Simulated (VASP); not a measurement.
# MgS (Niningerite): convergence with the k-mesh and precision settings, part 2 of 3

How sensitive are energy, pressure and forces of MgS (Niningerite) to the k-mesh and precision settings? The atoms are off their equilibrium sites, so that forces can be compared too. The series runs use PBE. The atoms of the start are displaced at random from the sites of a Fm-3m cell.

VASP 6.6.1; PBE; plane waves and PAW (Mg, S).

So far. Step 7 (K-mesh: 9 9 9): Against the run before the energy moves by -1.40 meV an atom and the pressure by -0.03 GPa, after 12 cycles in 18 s.

## Step 8: K-mesh: 11 11 11

The input, INCAR:

```
SYSTEM = MgS
PREC = Accurate
ENCUT = 400
EDIFF = 1E-06
NELM = 100
ISMEAR = -1
SIGMA = 0.05
LREAL = .FALSE.
ALGO = Normal
GGA = PE
NBANDS = 10
LORBIT = 11
LWAVE = .FALSE.
LCHARG = .FALSE.
KPAR = 2
ISIF = 2
```

The input, POSCAR:

```
MgS
1.0
    0.0000000000      2.6016500000      2.6016500000
    2.6016500000      0.0000000000      2.6016500000
    2.6016500000      2.6016500000      0.0000000000
Mg S
1 1
Direct
   -0.0007690000      0.0036530000      0.0096220000
    0.5147500000      0.4917960000      0.4883340000
```

The input, KPOINTS:

```
Automatic mesh
0
Gamma
11 11 11
0 0 0
```

The projector-augmented-wave data sets are Mg and S (PBE family, release 64).

Run with:

```bash
> mpirun -np 2 vasp_std
```

What it wrote:

```text
[... set-up lines as in an earlier step ...]
 entering main loop
       N       E                     dE             d eps       ncg     rms          rms(c)
DAV:   1     0.166493812192E+02    0.16649E+02   -0.31565E+03 14490   0.520E+02
DAV:   2    -0.790043643531E+01   -0.24550E+02   -0.23237E+02 17226   0.932E+01
DAV:   3    -0.889307594878E+01   -0.99264E+00   -0.99137E+00 16318   0.203E+01
DAV:   4    -0.889877508982E+01   -0.56991E-02   -0.56986E-02 16082   0.182E+00
[...]
DAV:  10    -0.849070608748E+01   -0.22181E-04   -0.22561E-04 15730   0.748E-02    0.469E-02
DAV:  11    -0.849070132793E+01    0.47595E-05   -0.24522E-05 15044   0.226E-02    0.158E-02
DAV:  12    -0.849070131613E+01    0.11802E-07   -0.73727E-07  8484   0.585E-03
   1 F= -.84907013E+01 E0= -.84907013E+01  d E =-.162891E-10
```

The job ended after 32 s (2 MPI ranks of Intel Xeon Platinum 8259CL at 2.50GHz (Skylake/Cascade Lake), shared host; peak memory 0.54 GiB; 62 s of CPU time).

OUTCAR, selected parts (step 8):

```text
  Total        0.3828953      0.1849851      0.1812841     -0.0042762      0.0004027      0.0026989
  in kB       17.4186284      8.4153230      8.2469543     -0.1945328      0.0183203      0.1227759
  external PRESSURE =      11.3603019 kB  Pullay stress =       0.0000000 kB

 POSITION                                       TOTAL-FORCE (eV/Angst)
 -----------------------------------------------------------------------------------
      0.03454      2.62468      2.60915        -0.251408     -0.040988      0.025994
      2.54996      2.60967      2.61868         0.251408      0.040988     -0.025994
 -----------------------------------------------------------------------------------
    total drift:                               -0.000209     -0.000051      0.000014

  FREE ENERGIE OF THE ION-ELECTRON SYSTEM (eV)
  ---------------------------------------------------
  free  energy   TOTEN  =        -8.4907013161 eV

  energy  without entropy=       -8.4907013161  energy(sigma->0) =       -8.49070132

[... 1 part as in an earlier step ...]

[... 2 further parts left out ...]
[key lines of the parts left out:]
E-fermi :   4.7796
```

Against the run before the energy moves by -0.03 meV an atom while the pressure stays within 0.01 GPa, after 12 cycles in 32 s.

## Step 9: K-mesh: 14 14 14

INCAR is that of step 8.

POSCAR is that of step 8.

The input, KPOINTS:

```
Automatic mesh
0
Gamma
14 14 14
0 0 0
```

Run with:

```bash
> mpirun -np 2 vasp_std
```

What it wrote:

```text
[... set-up lines as in an earlier step ...]
 entering main loop
       N       E                     dE             d eps       ncg     rms          rms(c)
DAV:   1     0.168550259200E+02    0.16855E+02   -0.31523E+03 29680   0.520E+02
DAV:   2    -0.788759801140E+01   -0.24743E+02   -0.23488E+02 35756   0.935E+01
DAV:   3    -0.889302662141E+01   -0.10054E+01   -0.10042E+01 33692   0.205E+01
DAV:   4    -0.889877755752E+01   -0.57509E-02   -0.57504E-02 33562   0.183E+00
[...]
DAV:  10    -0.849071164274E+01   -0.22201E-04   -0.22990E-04 33182   0.754E-02    0.483E-02
DAV:  11    -0.849070666551E+01    0.49772E-05   -0.25196E-05 30834   0.229E-02    0.160E-02
DAV:  12    -0.849070665413E+01    0.11380E-07   -0.76500E-07 17532   0.597E-03
   1 F= -.84907067E+01 E0= -.84907067E+01  d E =-.563954E-10
```

Wall time 64 s (2 MPI ranks); peak memory 0.88 GiB.

From OUTCAR (step 9):

```text
  Total        0.3828229      0.1849146      0.1812128     -0.0042774      0.0004027      0.0026989
  in kB       17.4153361      8.4121140      8.2437144     -0.1945889      0.0183206      0.1227793
  external PRESSURE =      11.3570548 kB  Pullay stress =       0.0000000 kB

 POSITION                                       TOTAL-FORCE (eV/Angst)
 -----------------------------------------------------------------------------------
      0.03454      2.62468      2.60915        -0.251410     -0.040989      0.025995
      2.54996      2.60967      2.61868         0.251410      0.040989     -0.025995
 -----------------------------------------------------------------------------------
    total drift:                               -0.000210     -0.000049      0.000013

  FREE ENERGIE OF THE ION-ELECTRON SYSTEM (eV)
  ---------------------------------------------------
  free  energy   TOTEN  =        -8.4907066541 eV

  energy  without entropy=       -8.4907066541  energy(sigma->0) =       -8.49070665

[... 1 part as in an earlier step ...]

[... 2 further parts left out ...]
[key lines of the parts left out:]
E-fermi :   4.7084
```

Against the run before the energy stays within 0.01 meV an atom and the pressure within 0.01 GPa, after 12 cycles in 64 s.

## Step 10: The k-mesh series as a table

This step: convergence of PBE results with the mesh; plane waves and PAW (VASP 6.6.1).

This step runs nothing: it gathers the runs above.

Differences are taken from the run with 14 14 14. Results of the series, by row:

| setting | status | energy less the reference (meV/atom) | pressure (GPa) | largest force difference (meV/Å) | gap (eV) | SCF cycles | wall time (s) |
| --- | --- | --- | --- | --- | --- | --- | --- |
| 2 2 2 | converged | 696.9 | 8.033 | 67.86 | 2.438 | 12 | 1.6 |
| 3 3 3 | converged | 115.6 | 2.706 | 16.3 | 3.668 | 12 | 2.2 |
| 4 4 4 | converged | 23.97 | 1.511 | 4.577 | 2.752 | 12 | 3.4 |
| 5 5 5 | converged | 5.596 | 1.233 | 1.342 | 3.184 | 12 | 4.4 |
| 6 6 6 | converged | 1.433 | 1.163 | 0.402 | 2.775 | 12 | 6.4 |
| 9 9 9 | converged | 0.03434 | 1.136 | 0.015 | 2.907 | 12 | 18 |
| 11 11 11 | converged | 0.002665 | 1.136 | 0.002 | 2.864 | 12 | 32 |
| 14 14 14 | converged | 0 | 1.136 | 0 | 2.777 | 12 | 64 |

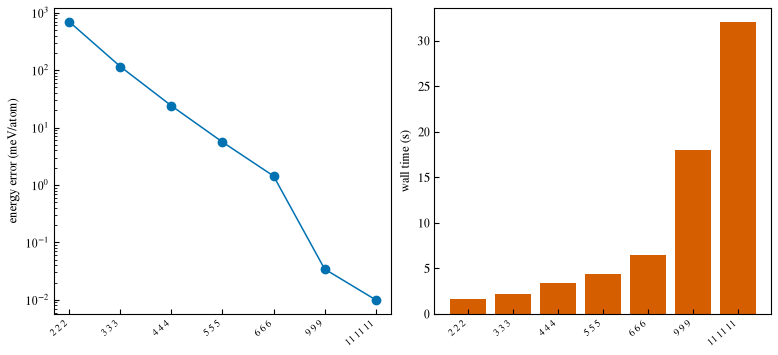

The energy error in size, against the reference run (errors under 0.01 are drawn at 0.01), and the wall time by setting.

## Step 11: Precision settings: PREC = Low

This step: PBE; plane waves and PAW (Mg, S) (VASP 6.6.1).

PREC sets the FFT grids, and LREAL, ADDGRID and LASPH trade speed for accuracy.

Edit INCAR of step 9 so:

```diff
@@ -1,3 +1,3 @@
 SYSTEM = MgS
-PREC = Accurate
+PREC = Low
 ENCUT = 400
```

POSCAR is that of step 9.

The input, KPOINTS:

```
Automatic mesh
0
Gamma
7 7 7
0 0 0
```

Run with:

```bash
> mpirun -np 2 vasp_std
```

What it wrote:

```text
[... set-up lines as in an earlier step ...]
 entering main loop
       N       E                     dE             d eps       ncg     rms          rms(c)
DAV:   1     0.173965670141E+02    0.17397E+02   -0.31183E+03  3696   0.516E+02
DAV:   2    -0.785335685116E+01   -0.25250E+02   -0.23937E+02  4450   0.944E+01
DAV:   3    -0.889214026399E+01   -0.10388E+01   -0.10375E+01  4258   0.207E+01
DAV:   4    -0.889788473880E+01   -0.57445E-02   -0.57440E-02  4116   0.180E+00
DAV:   5    -0.889792906690E+01   -0.44328E-04   -0.44328E-04  4178   0.149E-01    0.442E+00
DAV:   6    -0.852998187989E+01    0.36795E+00   -0.83471E-01  3742   0.386E+00    0.345E+00
DAV:   7    -0.848956941315E+01    0.40412E-01   -0.22610E-01  3936   0.220E+00    0.229E+00
DAV:   8    -0.848974867729E+01   -0.17926E-03   -0.14703E-02  3780   0.799E-01    0.979E-01
DAV:   9    -0.848947726208E+01    0.27142E-03   -0.80438E-04  3816   0.179E-01    0.316E-01
DAV:  10    -0.848950122984E+01   -0.23968E-04   -0.22077E-04  4088   0.743E-02    0.459E-02
DAV:  11    -0.848949635497E+01    0.48749E-05   -0.24988E-05  3880   0.227E-02    0.154E-02
DAV:  12    -0.848949634424E+01    0.10734E-07   -0.74970E-07  2220   0.585E-03
   1 F= -.84894963E+01 E0= -.84894963E+01  d E =-.519922E-10
```

It took 7.8 s on 2 MPI ranks; peak memory 0.27 GiB; 15 s of CPU time.

From OUTCAR (step 11):

```text
   k-points           NKPTS =    172   k-points in BZ     NKDIM =    172   number of bands    NBANDS=     10

   NELECT =       8.0000    total number of electrons

 E-fermi :   4.7318

 k-point     1 :       0.0000    0.0000    0.0000
  band No.  band energies     occupation
      1      -8.9438      2.00000
      2       3.7117      2.00000
      3       3.7242      2.00000
      4       3.7251      2.00000
      5       7.4324      0.00000
      6      11.6759      0.00000
      7      11.6760      0.00000
      8      11.6888      0.00000
      9      14.0801      0.00000
    ...

  Total        0.3846719      0.1825851      0.1792405     -0.0053555      0.0005741      0.0011646
  in kB       17.4994499      8.3061411      8.1539913     -0.2436296      0.0261149      0.0529794
  external PRESSURE =      11.3198607 kB  Pullay stress =       0.0000000 kB

 POSITION                                       TOTAL-FORCE (eV/Angst)
 -----------------------------------------------------------------------------------
      0.03454      2.62468      2.60915        -0.250880     -0.042073      0.025152
      2.54996      2.60967      2.61868         0.250880      0.042073     -0.025152
 -----------------------------------------------------------------------------------
    total drift:                               -0.005789     -0.001982     -0.000195

  FREE ENERGIE OF THE ION-ELECTRON SYSTEM (eV)
  ---------------------------------------------------
  free  energy   TOTEN  =        -8.4894963442 eV

  energy  without entropy=       -8.4894963442  energy(sigma->0) =       -8.48949634

[... 5 parts as in an earlier step ...]

[... 11 further parts left out ...]
```

Numbers from this step:

```yaml
irreducible_k_points: 172
free_energy_toten: -8.489 eV
fermi_energy: 4.732 eV
pressure: 1.132 GPa
conduction_bottom_at_k: 0.4286, 0.4286, 0
gap_on_the_k_mesh: 2.989 eV
least_direct_gap_on_the_k_mesh: 3.707 eV
```

The series starts at -4.2447 eV an atom and 1.13 GPa, after 12 cycles in 7.8 s.

## Step 12: Precision settings: PREC = Medium

Edit INCAR of step 11 so:

```diff
@@ -1,3 +1,3 @@
 SYSTEM = MgS
-PREC = Low
+PREC = Medium
 ENCUT = 400
```

POSCAR is that of step 11.

KPOINTS is that of step 11.

Run with:

```bash
> mpirun -np 2 vasp_std
```

What it wrote:

```text
[... set-up lines as in an earlier step ...]
 entering main loop
       N       E                     dE             d eps       ncg     rms          rms(c)
DAV:   1     0.173967480896E+02    0.17397E+02   -0.31183E+03  3696   0.516E+02
DAV:   2    -0.785377690763E+01   -0.25251E+02   -0.23938E+02  4450   0.944E+01
DAV:   3    -0.889254487787E+01   -0.10388E+01   -0.10375E+01  4258   0.207E+01
DAV:   4    -0.889828882679E+01   -0.57439E-02   -0.57435E-02  4116   0.180E+00
[...]
DAV:  10    -0.848982481618E+01   -0.23787E-04   -0.21878E-04  4090   0.740E-02    0.450E-02
DAV:  11    -0.848982005062E+01    0.47656E-05   -0.24559E-05  3880   0.225E-02    0.153E-02
DAV:  12    -0.848982003963E+01    0.10989E-07   -0.74044E-07  2218   0.581E-03
   1 F= -.84898200E+01 E0= -.84898200E+01  d E =-.521633E-10
```

Run time: 7.8 s. Hardware: 2 MPI ranks; peak memory 0.27 GiB; 15 s of CPU time.

Parts of OUTCAR (step 12):

```text
  Total        0.3844928      0.1858972      0.1824190     -0.0042993      0.0002103      0.0028992
  in kB       17.4913034      8.4568148      8.2985839     -0.1955853      0.0095668      0.1318908
  external PRESSURE =      11.4155674 kB  Pullay stress =       0.0000000 kB

 POSITION                                       TOTAL-FORCE (eV/Angst)
 -----------------------------------------------------------------------------------
      0.03454      2.62468      2.60915        -0.251166     -0.041032      0.025855
      2.54996      2.60967      2.61868         0.251166      0.041032     -0.025855
 -----------------------------------------------------------------------------------
    total drift:                               -0.000376     -0.000189      0.000003

  FREE ENERGIE OF THE ION-ELECTRON SYSTEM (eV)
  ---------------------------------------------------
  free  energy   TOTEN  =        -8.4898200396 eV

  energy  without entropy=       -8.4898200396  energy(sigma->0) =       -8.48982004

[... 2 parts as in an earlier step ...]

[... 1 further part left out ...]
[key lines of the parts left out:]
E-fermi :   4.7322
```

Against the first of the series the energy moves by -0.16 meV an atom and the pressure by +0.01 GPa, after 12 cycles in 7.8 s.

## Step 13: Precision settings: PREC = Normal

Edit INCAR of step 12 so:

```diff
@@ -1,3 +1,3 @@
 SYSTEM = MgS
-PREC = Medium
+PREC = Normal
 ENCUT = 400
```

POSCAR is that of step 12.

KPOINTS is that of step 12.

Run with:

```bash
> mpirun -np 2 vasp_std
```

What it wrote:

```text
[... set-up lines as in an earlier step ...]
 entering main loop
       N       E                     dE             d eps       ncg     rms          rms(c)
DAV:   1     0.173967029190E+02    0.17397E+02   -0.31183E+03  3696   0.516E+02
DAV:   2    -0.785387596448E+01   -0.25251E+02   -0.23938E+02  4450   0.944E+01
DAV:   3    -0.889264245323E+01   -0.10388E+01   -0.10375E+01  4258   0.207E+01
DAV:   4    -0.889838636596E+01   -0.57439E-02   -0.57435E-02  4116   0.180E+00
[...]
DAV:  10    -0.848989236940E+01   -0.23785E-04   -0.21855E-04  4090   0.739E-02    0.449E-02
DAV:  11    -0.848988762063E+01    0.47488E-05   -0.24493E-05  3880   0.225E-02    0.153E-02
DAV:  12    -0.848988760915E+01    0.11481E-07   -0.73941E-07  2218   0.581E-03
   1 F= -.84898876E+01 E0= -.84898876E+01  d E =-.521857E-10
```

It took 7.8 s on 2 MPI ranks; peak memory 0.29 GiB; 15 s of CPU time.

From OUTCAR (step 13):

```text
  Total        0.3845182      0.1865326      0.1829718     -0.0044982      0.0002232      0.0023842
  in kB       17.4924588      8.4857195      8.3237318     -0.2046330      0.0101558      0.1084635
  external PRESSURE =      11.4339700 kB  Pullay stress =       0.0000000 kB

 POSITION                                       TOTAL-FORCE (eV/Angst)
 -----------------------------------------------------------------------------------
      0.03454      2.62468      2.60915        -0.251428     -0.041029      0.025862
      2.54996      2.60967      2.61868         0.251428      0.041029     -0.025862
 -----------------------------------------------------------------------------------
    total drift:                                0.000040      0.000021      0.000211

  FREE ENERGIE OF THE ION-ELECTRON SYSTEM (eV)
  ---------------------------------------------------
  free  energy   TOTEN  =        -8.4898876091 eV

  energy  without entropy=       -8.4898876091  energy(sigma->0) =       -8.48988761

[... 2 parts as in an earlier step ...]

[... 1 further part left out ...]
[key lines of the parts left out:]
E-fermi :   4.7322
```

Against the first of the series the energy moves by -0.20 meV an atom and the pressure by +0.01 GPa, after 12 cycles in 7.8 s.

## Step 14: Precision settings: PREC = Single

Edit INCAR of step 13 so:

```diff
@@ -1,3 +1,3 @@
 SYSTEM = MgS
-PREC = Normal
+PREC = Single
 ENCUT = 400
```

POSCAR is that of step 13.

KPOINTS is that of step 13.

Run with:

```bash
> mpirun -np 2 vasp_std
```

What it wrote:

```text
[... set-up lines as in an earlier step ...]
 entering main loop
       N       E                     dE             d eps       ncg     rms          rms(c)
DAV:   1     0.173969806780E+02    0.17397E+02   -0.31184E+03  3696   0.516E+02
DAV:   2    -0.785363792175E+01   -0.25251E+02   -0.23938E+02  4450   0.944E+01
DAV:   3    -0.889241971211E+01   -0.10388E+01   -0.10375E+01  4258   0.207E+01
DAV:   4    -0.889816310669E+01   -0.57434E-02   -0.57429E-02  4116   0.180E+00
[...]
DAV:  10    -0.848968901086E+01   -0.23831E-04   -0.21853E-04  4090   0.739E-02    0.449E-02
DAV:  11    -0.848968425247E+01    0.47584E-05   -0.24524E-05  3880   0.225E-02    0.153E-02
DAV:  12    -0.848968424091E+01    0.11557E-07   -0.74108E-07  2218   0.581E-03
   1 F= -.84896842E+01 E0= -.84896842E+01  d E =-.521050E-10
```

It took 9 s on 2 MPI ranks; peak memory 0.27 GiB.

From OUTCAR (step 14):

```text
  Total        0.3833503      0.1866931      0.1826824     -0.0045760      0.0001533      0.0024071
  in kB       17.4393284      8.4930200      8.3105696     -0.2081728      0.0069718      0.1095032
  external PRESSURE =      11.4143060 kB  Pullay stress =       0.0000000 kB

 POSITION                                       TOTAL-FORCE (eV/Angst)
 -----------------------------------------------------------------------------------
      0.03454      2.62468      2.60915        -0.252205     -0.040735      0.026205
      2.54996      2.60967      2.61868         0.252205      0.040735     -0.026205
 -----------------------------------------------------------------------------------
    total drift:                                0.002724      0.000421     -0.000004

  FREE ENERGIE OF THE ION-ELECTRON SYSTEM (eV)
  ---------------------------------------------------
  free  energy   TOTEN  =        -8.4896842409 eV

  energy  without entropy=       -8.4896842409  energy(sigma->0) =       -8.48968424

[... 2 parts as in an earlier step ...]

[... 1 further part left out ...]
[key lines of the parts left out:]
E-fermi :   4.7322
```

Against the first of the series the energy moves by -0.09 meV an atom and the pressure by +0.01 GPa, after 12 cycles in 9 s.

## Step 15: Precision settings: PREC = Accurate

Edit INCAR of step 14 so:

```diff
@@ -1,3 +1,3 @@
 SYSTEM = MgS
-PREC = Single
+PREC = Accurate
 ENCUT = 400
```

POSCAR is that of step 14.

KPOINTS is that of step 14.

Run with:

```bash
> mpirun -np 2 vasp_std
```

What it wrote:

```text
[... set-up lines as in an earlier step ...]
 entering main loop
       N       E                     dE             d eps       ncg     rms          rms(c)
DAV:   1     0.173968879366E+02    0.17397E+02   -0.31184E+03  3696   0.516E+02
DAV:   2    -0.785391624964E+01   -0.25251E+02   -0.23938E+02  4450   0.944E+01
DAV:   3    -0.889269268249E+01   -0.10388E+01   -0.10375E+01  4258   0.207E+01
DAV:   4    -0.889843592401E+01   -0.57432E-02   -0.57428E-02  4116   0.180E+00
[...]
DAV:  10    -0.848993057872E+01   -0.23789E-04   -0.21857E-04  4090   0.739E-02    0.449E-02
DAV:  11    -0.848992582913E+01    0.47496E-05   -0.24496E-05  3880   0.225E-02    0.153E-02
DAV:  12    -0.848992581761E+01    0.11523E-07   -0.73956E-07  2214   0.581E-03
   1 F= -.84899258E+01 E0= -.84899258E+01  d E =-.521307E-10
```

Run time: 9.4 s. Hardware: 2 MPI ranks; peak memory 0.31 GiB.

From OUTCAR (step 15):

```text
  Total        0.3847484      0.1868487      0.1831412     -0.0042673      0.0004021      0.0026926
  in kB       17.5029316      8.5001010      8.3314371     -0.1941266      0.0182940      0.1224919
  external PRESSURE =      11.4448232 kB  Pullay stress =       0.0000000 kB

 POSITION                                       TOTAL-FORCE (eV/Angst)
 -----------------------------------------------------------------------------------
      0.03454      2.62468      2.60915        -0.251281     -0.040962      0.025981
      2.54996      2.60967      2.61868         0.251281      0.040962     -0.025981
 -----------------------------------------------------------------------------------
    total drift:                               -0.000205     -0.000058      0.000012

  FREE ENERGIE OF THE ION-ELECTRON SYSTEM (eV)
  ---------------------------------------------------
  free  energy   TOTEN  =        -8.4899258176 eV

  energy  without entropy=       -8.4899258176  energy(sigma->0) =       -8.48992582

[... 2 parts as in an earlier step ...]

[... 1 further part left out ...]
[key lines of the parts left out:]
E-fermi :   4.7322
```

Against the first of the series the energy moves by -0.21 meV an atom and the pressure by +0.01 GPa, after 12 cycles in 9.4 s.

[end of part 2 of 3]

[Lines on the potential files, build, host, timing and source positions are cut from VASP's logs without a mark.]

[Logs are printed without paths, hosts, clocks, repeated set-up lines and the standing remarks that a program may print on its own settings, such as how far it seeks lower states.]

[Hosts, paths, dates, database ids (printed as entryN), source tags and the programs' standing remarks are cut or masked in the printed files.]

[A measured line is paired with the nearest computed mode of its activity, which favours agreement.]

[In band tables of VASP the shares of atoms and orbitals are scaled to a sum of 1 inside the atoms' spheres.]
